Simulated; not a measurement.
# Beyond Born charges in AgI

Wanted: dynamical quadrupoles and the clamped-ion piezoelectric tensor of AgI. The cell was relaxed beforehand at this level; its volume lies 12.9 % under that of the starting entry.

Method: DFT LDA, scalar-relativistic, plane waves, norm-conserving pseudopotentials.

## Step 1: The structure

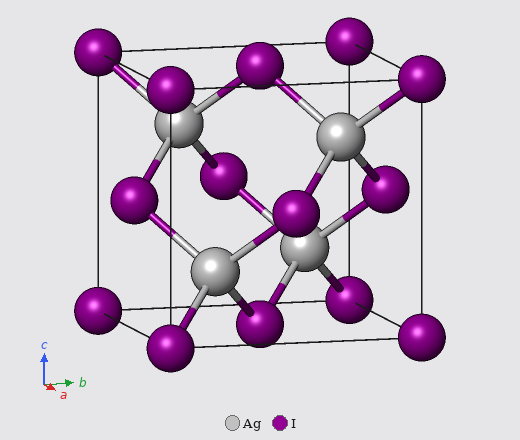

Start, viewed slightly off an axis; silver light grey, iodine purple. This picture shows the conventional cell, with its axes. Bonds to atoms that aren't drawn are left out. Some periodic images of atoms are drawn too.

## Step 2: Tighter thresholds

The runs that follow take small differences, which need a base closer to rest than an ordinary relaxation gives.

Input file input.yaml:

```yaml
crystal:
  lattice:
    - [-2.2432210774, 2.2432210774, 3.1709798921]
    - [2.2432210774, -2.2432210774, 3.1709798921]
    - [2.2432210774, 2.2432210774, -3.1709798921]
  atoms:
    - { symbol: Ag, position: [0.25, 0.75, 0.5] }
    - { symbol: I, position: [0.0, 0.0, 0.0] }
kpoints:
  mp_grid: { grid: [8, 8, 8] }
hamiltonian:
  xc: lda
  pseudopotentials: { kind: nc }
scf:
  occupations: { method: fixed }
output:
  forces: true
  stress: true
  eigenvalues: true
relax:
  adjacent_minimum: "off"
  f_tol: 0.001
  max_steps: 60
  cell: { stress_tol: 0.01 }
```

Started as:

```sh
$ dft run input.yaml --threads 4 --pin off --max-ram 9216MiB --backend cpu --events-out ev --progress --plain --runs-dir out
```

Numbers of over 12 decimals in the logs are rounded to 6 here.

Output:

```text
Engine: dft, x86_64-unknown-linux-gnu
Pseudopotentials: kind: nc
Pseudopotential: Ag, nc, valence charge 19, recommended cutoff 1170.089609 eV (normal), Ag.nc.paw (PseudoDojo's, or run here from an input of PseudoDojo's)
Pseudopotential: I, nc, valence charge 7, recommended cutoff 952.398519 eV (normal), I.nc.paw (PseudoDojo's, or run here from an input of PseudoDojo's)
Functional definition: SPW92
  exchange = slater_x
  correlation = pw_c
Crystal: 2 atoms, lattice volume = 63.826 Å³
Basis set: ecut = 1170.089609 eV, 5817 PW (Γ)
Bands: 17, of which v1, the nominal top of the filled ones, is band 13 counted from 1 (12 counted from 0)
Symmetry: 8 space group operations
Space group: I-4m2 (ITA 119), of the structure as read, at distance tolerance 4.0e-5 Å
k-points: 59 of 512 (time reversal used)
Non-local potential: Ag, projectors of the file, l = 0: 2, l = 1: 2, l = 2: 2
Non-local potential: I, projectors of the file, l = 0: 2, l = 1: 2, l = 2: 2, l = 3: 2
Initial density: superposition of atomic densities (chi_scale 0.1, normalization cell, long waves kept (reshape's long-wave potential 0.00 eV rms))
Initial wavefunctions: pseudopotential atomic-orbital guess
Functional: x = slater, c = lda
SCF iter   1: F=—  HF=-4572.033012 eV  |F-HF|=—  |Δ(HF+E_count)|=         —  Δρ=2.40e-2  dr2=4.49e-1  ethr=3.10e-3  ⟨swp⟩=5.9  Hψ=4621  notcnv=0  defer=106
preconditioner: auto → none  [insulator: Δε(μ)=1.047 eV  Ē_g=10.109 eV  n_scr=14 (ndim 8)  ℏωp=19.7 eV  f_vac=0.096  ε∞_Penn≈4.8]
SCF iter   2: F=—  HF=-4571.919869 eV  |F-HF|=—  |Δ(HF+E_count)|=   1.13e-1  Δρ=1.42e-2  dr2=1.19e-1  ethr=1.73e-3  ⟨swp⟩=3.9  Hψ=2434  notcnv=0  defer=114
SCF iter   3: F=—  HF=-4571.887767 eV  |F-HF|=—  |Δ(HF+E_count)|=   3.21e-2  Δρ=4.13e-3  dr2=6.71e-3  ethr=4.58e-4  ⟨swp⟩=2.7  Hψ=1704  notcnv=0  defer=115
SCF iter   4: F=—  HF=-4571.885910 eV  |F-HF|=—  |Δ(HF+E_count)|=   1.86e-3  Δρ=1.16e-3  dr2=4.15e-4  ethr=2.58e-5  ⟨swp⟩=2.1  Hψ=2281  notcnv=0  defer=116
SCF iter   5: F=—  HF=-4571.885823 eV  |F-HF|=—  |Δ(HF+E_count)|=   8.65e-5  Δρ=1.84e-4  dr2=5.98e-6  ethr=1.60e-6  ⟨swp⟩=2.7  Hψ=1699  notcnv=0  defer=114
SCF iter   6: F=—  HF=-4571.885732 eV  |F-HF|=—  |Δ(HF+E_count)|=   9.10e-5  Δρ=3.13e-5  dr2=1.84e-7  ethr=2.30e-8  ⟨swp⟩=2.7  Hψ=1804  notcnv=0  defer=73
SCF iter   7: F=-4571.885732 eV  HF=-4571.885732 eV  |F-HF|=1.19e-8  |Δ(HF+E_count)|=   7.06e-8  Δρ=1.00e-5  dr2=1.74e-8  ethr=3.85e-10  ⟨swp⟩=8.2  Hψ=6162  notcnv=0
SCF 1 converged in 7 iterations: F = -4571.885732 eV  dr2 = 1.74e-8
relax step   1: F+E_penalty+E_count = -4571.88573236 eV  Δ(F+E_penalty+E_count) = +0.000e0 eV  max|allowed force component| = 1.943e-16 eV/Å  Δτ_max = 0.0000 Å  P = -0.012 GPa  Ω = 63.826 Å³  (7 SCF iters, dr2 threshold 1.00e-7 eV, accepted)
Crystal: 2 atoms, lattice volume = 63.800 Å³
Initial density: handed on by an earlier stage of this run
Initial wavefunctions: those handed on with the density
iter 1 solved again at ethr=2.72e-9 eV; its pass at ethr=3.10e-3 eV (dr2=7.06e-7 eV) is discarded
SCF iter   1: F=—  HF=-4571.885735 eV  |F-HF|=—  |Δ(HF+E_count)|=         —  Δρ=1.65e-5  dr2=1.22e-7  ethr=2.72e-9  ⟨swp⟩=3.0  Hψ=5835  notcnv=0
preconditioner: auto → none  [insulator: Δε(μ)=1.054 eV  Ē_g=9.844 eV  n_scr=14 (ndim 8)  ℏωp=19.7 eV  f_vac=0.119  ε∞_Penn≈5.0]
SCF iter   2: F=—  HF=-4571.885735 eV  |F-HF|=—  |Δ(HF+E_count)|=   2.05e-8  Δρ=7.15e-6  dr2=2.91e-8  ethr=4.70e-10  ⟨swp⟩=2.0  Hψ=1711  notcnv=0
SCF iter   3: F=—  HF=-4571.885735 eV  |F-HF|=—  |Δ(HF+E_count)|=   5.82e-9  Δρ=3.26e-6  dr2=4.88e-9  ethr=1.12e-10  ⟨swp⟩=2.1  Hψ=1643  notcnv=0
SCF iter   4: F=—  HF=-4571.885735 eV  |F-HF|=—  |Δ(HF+E_count)|=  3.06e-10  Δρ=1.36e-6  dr2=8.15e-10  ethr=1.88e-11  ⟨swp⟩=2.2  Hψ=1778  notcnv=0
SCF iter   5: F=-4571.885735 eV  HF=-4571.885735 eV  |F-HF|=4.55e-12  |Δ(HF+E_count)|=  2.46e-11  Δρ=3.48e-7  dr2=4.93e-11  ethr=1.60e-12  ⟨swp⟩=7.0  Hψ=5611  notcnv=0
SCF 2 converged in 5 iterations: F = -4571.885735 eV  dr2 = 4.93e-11
relax step   2: F+E_penalty+E_count = -4571.88573541 eV  Δ(F+E_penalty+E_count) = -3.050e-6 eV  max|allowed force component| = 1.943e-16 eV/Å  Δτ_max = 0.0000 Å  P = +0.005 GPa  Ω = 63.800 Å³  energy of the carried Pulay correction = +2.461e-6 eV  (5 SCF iters, dr2 threshold 4.16e-10 eV, accepted)
Initial wavefunctions: pseudopotential atomic-orbital guess (no wavefunctions were taken with the density)
iter 1 solved again at ethr=5.18e-8 eV; its pass at ethr=3.10e-3 eV (dr2=1.35e-5 eV) is discarded
SCF iter   1: F=—  HF=-4571.885823 eV  |F-HF|=—  |Δ(HF+E_count)|=         —  Δρ=9.40e-7  dr2=1.85e-10  ethr=5.18e-8  ⟨swp⟩=4.3  Hψ=8656  notcnv=0  defer=117
eigensolver tolerance schedule: the retry pair's looser diagonalisation over-reported the residual by 72863.67 of it (diagonalisation noise at an unbounded share of the residual, at the tolerance the schedule requests for it); recorded, not acted on — ethr = c·dr2/N_el stays at c = 1.0e-1
SCF iter   2: F=—  HF=-4571.885733 eV  |F-HF|=—  |Δ(HF+E_count)|=   8.98e-5  Δρ=7.15e-7  dr2=1.42e-10  ethr=7.11e-13 (applied; sched 1.00e-12)  ⟨swp⟩=4.2  Hψ=3182  notcnv=0  defer=114
SCF iter   3: F=—  HF=-4571.885733 eV  |F-HF|=—  |Δ(HF+E_count)|=  3.18e-11  Δρ=3.56e-7  dr2=1.68e-11  ethr=5.45e-13 (applied; sched 1.00e-12)  ⟨swp⟩=3.0  Hψ=1884  notcnv=0  defer=114
SCF iter   4: F=—  HF=-4571.885733 eV  |F-HF|=—  |Δ(HF+E_count)|=  9.09e-13  Δρ=1.47e-7  dr2=3.46e-12  ethr=6.45e-14 (applied; sched 1.00e-12)  ⟨swp⟩=1.0  Hψ=1005  notcnv=0  defer=114
SCF iter   5: F=-4571.885733 eV  HF=-4571.885733 eV  |F-HF|=5.46e-12  |Δ(HF+E_count)|=  1.82e-12  Δρ=3.91e-8  dr2=2.53e-13  ethr=1.00e-12  ⟨swp⟩=9.0  Hψ=6879  notcnv=0
SCF 3 converged in 5 iterations: F = -4571.885733 eV  dr2 = 2.53e-13
relax step   3: F+E_penalty+E_count = -4571.88573324 eV  Δ(F+E_penalty+E_count) = +2.169e-6 eV  max|allowed force component| = 1.943e-16 eV/Å  Δτ_max = 0.0000 Å  P = +0.005 GPa  Ω = 63.800 Å³  stress off target by 7.08e-3 GPa  SCF on the basis re-selected at this cell (its energy is not comparable with the rows above)  (5 SCF iters)
basis re-selected at this cell: Δ(F+E_penalty+E_count) = +2.169e-6 eV, ΔP = -0.000 GPa vs the last step (what re-selecting the basis moved, of the pressure what is left beyond the Pulay correction that the steps carried, after the strain that the cell walked since its last selection, with what the two solves' SCF thresholds leave and, on support functions, any second-order correction that the steps lacked; it is no m [...]
SCF converged after 5 iterations
Free energy (F): -4571.885733 eV
Harris-Foulkes:  -4571.885733 eV  (|F-HF|=5.46e-12)
Internal energy: -4571.885733 eV  (E = F + TS)
E sigma→0 (E₀):  -4571.885733 eV
Fermi energy:    6.318096 eV
--- Per-component energies (eV) ---
  E_band       = -420.868789
  E_kinetic    = 1530.589081
  E_local      = -4637.025868  (includes V_loc(G=0)·N_el)
  E_nonlocal   = -8.859908
  E_hartree    = 1654.560987
  E_xc         = -735.293465
  E_vxc        = -614.694089  (∫ρ·V_xc dr)
  E_ewald      = -2375.856560
  E_smearing   = -0.000000  (= −TS)
  E_closure    = 0.000000  (closes the sum)
  Σ components = -4571.885733   (vs F -4571.885733, Δ=0.00e0)
--- Forces (eV/Å), atoms counted from 1 ---
  atom   1  Ag     0.00000000     0.00000000    -0.00000000
  atom   2  I     -0.00000000     0.00000000     0.00000000
  max |Σ_I F_I| component: 5.55e-17 eV/Å
--- Stress (GPa, compression-positive) ---
        0.004258       0.000000       0.000000
        0.000000       0.004258       0.000000
        0.000000       0.000000       0.007082
  P = ⅓ Tr σ = 0.0052 GPa (0.052 kbar)
--- Band table (eV; the first three rows and the last of 59) ---
  k-point 0: bands = [... 9 lower, 2.8802, 6.3173, 6.3173, 6.3181, 7.3721, 11.8519, 11.8519, 11.8526]
  k-point 1: bands = [... 9 lower, 2.8950, 5.5624, 5.9785, 5.9795, 8.3591, 11.1904, 12.3115, 12.3127]
  k-point 2: bands = [... 9 lower, 2.9313, 4.6498, 5.2493, 5.2506, 9.5804, 10.3081, 13.4519, 13.4551]
  k-point 58: bands = [... 9 lower, 3.0114, 3.3853, 4.2603, 4.2603, 9.5393, 9.9773, 14.8218, 16.0508]
--- Relaxed structure (2 steps of the walk, 2 accepted, 1 SCFs on fresh bases) ---
  F+E_penalty+E_count = -4571.88573324 eV   max|allowed force component| = 1.943e-16 eV/Å   (the final SCF, on the basis selected at the relaxed cell)
  cell:  # Å, volume = 63.7999 Å³
    - [-2.242858, 2.242858, 3.170709]
    - [2.242858, -2.242858, 3.170709]
    - [2.242858, 2.242858, -3.170709]
  atoms:
    - { symbol: Ag, position: [0.250000, 0.750000, 0.500000] }
    - { symbol: I, position: [0, 0, 0] }
```

The job ended after 88 s (4 threads of Intel Xeon at 2.50GHz (Skylake/Cascade Lake), shared host; peak memory 0.6 GiB).

Little changed from the start: no atom moved by 0.005 Å and no cell edge by 0.1 %.

This step gave:

| Property | Result |
| --- | --- |
| free energy | -4571.8857 eV |
| pressure | 0.005200 GPa |
| energy per atom | -2285.9429 eV |
| volume per atom | 31.90 Å³/atom |
| VBM k | 0, 0, 0 |
| CBM k | 0, 0, 0 |
| gap on the ground-state mesh | 1.054 eV |
| direct gap on the ground-state mesh | 1.054 eV |

## Step 3: Dynamical quadrupoles

Beyond the dipole, a moving atom induces a quadrupole, which enters the long-range coupling of acoustic modes.

input.yaml, the sections that differ from step 2:

```yaml
crystal:
  lattice:
    - [-2.2428582409, 2.2428582409, 3.1707085202]
    - [2.2428582409, -2.2428582409, 3.1707085202]
    - [2.2428582409, 2.2428582409, -3.1707085202]
  atoms:
    - { symbol: Ag, position: [0.25, 0.75, 0.5] }
    - { symbol: I, position: [0.0, 0.0, 0.0] }
output:
  eigenvalues: true
phonons:
  method: dfpt
  dielectric: true
  rigid_motions: translations
  dynamical_quadrupoles: true
# kpoints, hamiltonian, scf: as in step 2
# relax: removed
```

Output:

```text
Engine: dft, x86_64-unknown-linux-gnu
Pseudopotentials: kind: nc
Pseudopotential: Ag, nc, valence charge 19, recommended cutoff 1170.089609 eV (normal), Ag.nc.paw (PseudoDojo's, or run here from an input of PseudoDojo's)
Pseudopotential: I, nc, valence charge 7, recommended cutoff 952.398519 eV (normal), I.nc.paw (PseudoDojo's, or run here from an input of PseudoDojo's)
Functional definition: SPW92
  exchange = slater_x
  correlation = pw_c
Crystal: 2 atoms, lattice volume = 63.800 Å³
Basis set: ecut = 1170.089609 eV, 5817 PW (Γ), exchange–correlation on 108×108×108 points (8 copies of the dense FFT grid, shifted against one another)
Bands: 17, of which v1, the nominal top of the filled ones, is band 13 counted from 1 (12 counted from 0)
Symmetry: 8 space group operations
k-points: 150 of 512 (irreducible under 2 space group operations, time reversal used)
Non-local potential: Ag, projectors of the file, l = 0: 2, l = 1: 2, l = 2: 2
Non-local potential: I, projectors of the file, l = 0: 2, l = 1: 2, l = 2: 2, l = 3: 2
Initial density: superposition of atomic densities (chi_scale 0.1, normalization cell, long waves kept (reshape's long-wave potential 0.00 eV rms))
Initial wavefunctions: pseudopotential atomic-orbital guess
Functional: x = slater, c = lda
SCF iter   1: F=—  HF=-4572.032962 eV  |F-HF|=—  |Δ(HF+E_count)|=         —  Δρ=2.40e-2  dr2=4.48e-1  ethr=3.10e-3  ⟨swp⟩=5.9  Hψ=11795  notcnv=0  defer=267
preconditioner: auto → none  [insulator: Δε(μ)=1.048 eV  Ē_g=10.111 eV  n_scr=14 (ndim 8)  ℏωp=19.7 eV  f_vac=0.096  ε∞_Penn≈4.8]
SCF iter   2: F=—  HF=-4571.919859 eV  |F-HF|=—  |Δ(HF+E_count)|=   1.13e-1  Δρ=1.42e-2  dr2=1.19e-1  ethr=1.72e-3  ⟨swp⟩=3.9  Hψ=6180  notcnv=0  defer=292
SCF iter   3: F=—  HF=-4571.887763 eV  |F-HF|=—  |Δ(HF+E_count)|=   3.21e-2  Δρ=4.14e-3  dr2=6.72e-3  ethr=4.58e-4  ⟨swp⟩=2.7  Hψ=4338  notcnv=0  defer=293
SCF iter   4: F=—  HF=-4571.885907 eV  |F-HF|=—  |Δ(HF+E_count)|=   1.86e-3  Δρ=1.16e-3  dr2=4.14e-4  ethr=2.58e-5  ⟨swp⟩=2.0  Hψ=5763  notcnv=0  defer=298
SCF iter   5: F=—  HF=-4571.885823 eV  |F-HF|=—  |Δ(HF+E_count)|=   8.42e-5  Δρ=1.84e-4  dr2=5.98e-6  ethr=1.59e-6  ⟨swp⟩=2.8  Hψ=4466  notcnv=0  defer=292
SCF iter   6: F=—  HF=-4571.885825 eV  |F-HF|=—  |Δ(HF+E_count)|=   1.91e-6  Δρ=3.17e-5  dr2=1.90e-7  ethr=2.30e-8  ⟨swp⟩=2.5  Hψ=4543  notcnv=0  defer=198
SCF iter   7: F=—  HF=-4571.885733 eV  |F-HF|=—  |Δ(HF+E_count)|=   9.19e-5  Δρ=9.95e-6  dr2=1.74e-8  ethr=7.32e-10  ⟨swp⟩=2.7  Hψ=4517  notcnv=0  defer=2
SCF iter   8: F=-4571.885733 eV  HF=-4571.885733 eV  |F-HF|=9.09e-13  |Δ(HF+E_count)|=   8.19e-9  Δρ=3.14e-7  dr2=1.44e-11  ethr=1.00e-12  ⟨swp⟩=9.8  Hψ=20964  notcnv=0
SCF 1 converged in 8 iterations: F = -4571.885733 eV  dr2 = 1.44e-11
NSCF: frozen V_eff on 2 k-points
NSCF: frozen V_eff on 59 k-points
[...]
DFPT response loops at q = (0, 0, 0) (fractional): preconditioner auto → none (the input reference at scf.mixing.eps_inf says where Resta's filter doesn't serve); β = 0.50; Anderson in place of MSR1; while a model of the screening serves, it and β = 1 on shorter waves in the place of filter and β
DFPT response loops at Γ: preconditioner auto → none (the input reference at scf.mixing.eps_inf says where Resta's filter doesn't serve); β = 0.50; Broyden in place of MSR1
WARN: field response: the 8×8×8 k-mesh looks too coarse for the field response at k = (0.0000, 0.0000, 0.0000), direct gap 1.054 eV: take ε∞, Z* and everything formed from them as unconverged in the mesh. The response there varies over an interband length of 2.95 Å as this mesh's differences read it, which a coarse mesh reads short; the mesh's real-space period, 35.9 Å, is under 14 times that, 41.3 Å: field_mesh: auto, beside no phonons.dynamical_quadrupoles, solves it inside a basis that this mesh spans and, under method: fd, where it gets none, on a denser mesh; else type a denser kpoints.mp_grid, and compare
phonons.dynamical_quadrupoles, q = [0.0032, 0.0196, 0.0064]: solved on the whole k mesh, with every displacement of the atoms that it solves, because it does not carry the k mesh onto itself
NSCF: frozen V_eff on 1024 k-points
DFPT response loops at q = (0.00321014, 0.019620, 0.00642724) (fractional): mixed as the last ones told, above
phonons.dynamical_quadrupoles, q = [0.0064, 0.0392, 0.0129]: solved on the whole k mesh, with every displacement of the atoms that it solves, because it does not carry the k mesh onto itself
NSCF: frozen V_eff on 1024 k-points
DFPT response loops at q = (0.00642027, 0.039239, 0.012854) (fractional): mixed as the last ones told, above
```

Wall time 77 min (4 threads); peak memory 4.1 GiB.

In the SCF lines HF is the Harris–Foulkes energy and dr2 the Hartree energy of the density residual, in eV; the loop may stop once dr2 is under the threshold and the program's other checks hold. Hψ counts applications of the Hamiltonian.

The run was cut off at the time limit after its SCF cycle had converged; no result of it is taken.

[end of part 1 of 2]

[Launcher and loader lines and one remark on files are left out of these logs.]

[Logs are printed without paths, hosts, clocks, repeated set-up lines and the standing remarks that a program may print on its own settings, such as how far it seeks lower states.]

[Hosts, paths, dates, database ids (printed as entryN), source tags and the programs' standing remarks are cut or masked in the printed files.]
